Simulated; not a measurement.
# Relaxation around Se on the Br site in SrBr₂

Se on the Br site in SrBr₂, a crystal with space group Pnma: neutral, in a supercell of 72 atoms whose total spin moment was set to 1 μB. The atoms were relaxed with PBEsol.

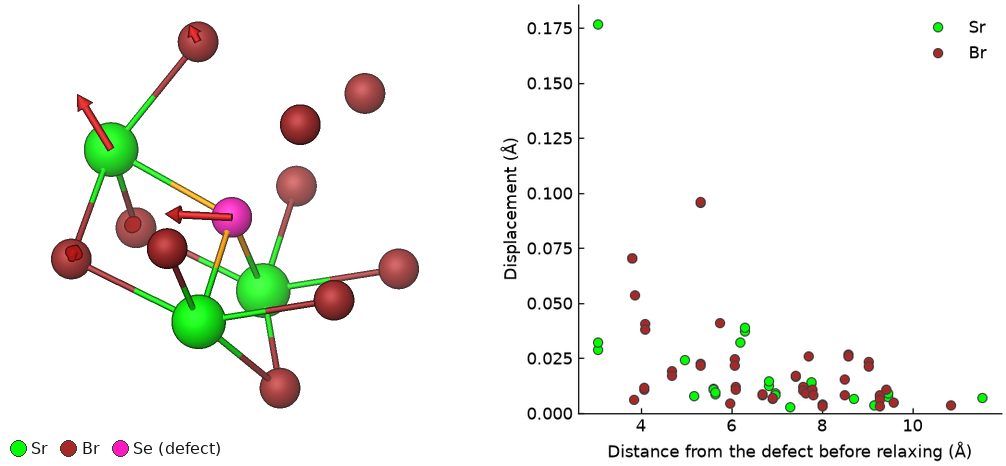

Left: the surroundings of the defect before relaxing, with arrows 8 times as long as the displacements. Right: how far each other atom moves.

The nearest neighbours of the Se atom are three Sr. Their distance from it stays at 3.05 Å. Se itself leaves the site's centre by 0.19 Å. The largest displacement of another atom is 0.18 Å; beyond 5.6 Å, half the shortest distance between a defect and its periodic image, no atom moves by more than 0.05 Å.

Run time: 7.8 min on 4 threads of Arm Neoverse V1, shared host (relaxation of atoms, PBEsol, spin-polarised, Sr24SeBr47, 72 atoms, k-mesh 1×1×1, cutoff 420 eV).
